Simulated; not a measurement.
# Se on the P site in AlP: how the atoms around it move

Se on the P site in AlP, a crystal with space group F4̄3m: charge state +1, in a supercell of 54 atoms. The atoms were relaxed with r²SCAN.

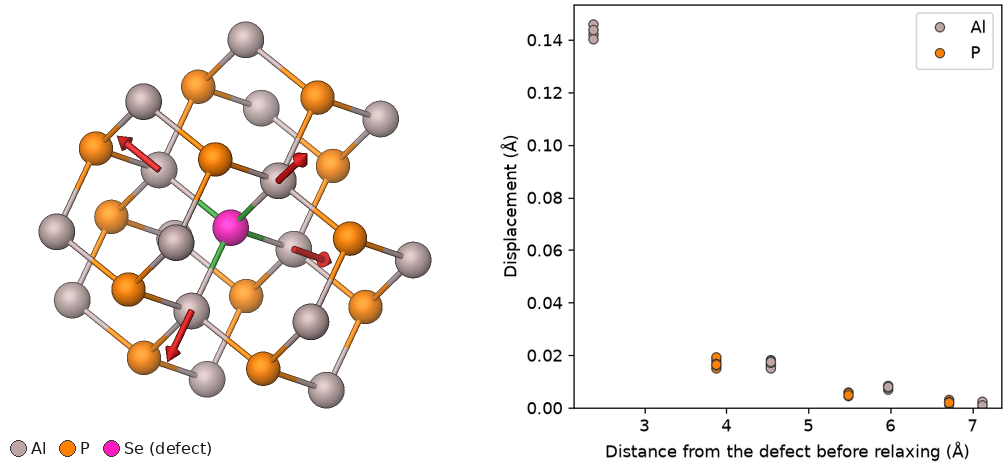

Left: the surroundings of the defect before relaxing, with arrows 10 times as long as the displacements. Right: how far each other atom moves.

The nearest neighbours of the Se atom are four Al. Their distance from it grows from 2.37 to 2.52 Å on average. The largest displacement of another atom is 0.15 Å; beyond 5.8 Å, half the shortest distance between a defect and its periodic image, no atom moves by more than 0.01 Å.

Cost of the run (relaxation of atoms, r2SCAN, Al27P26Se, 54 atoms, charge +1, k-mesh 2×2×2, cutoff 500 eV): 3.9 min of wall time on 4 threads of Arm Neoverse V1, shared host.
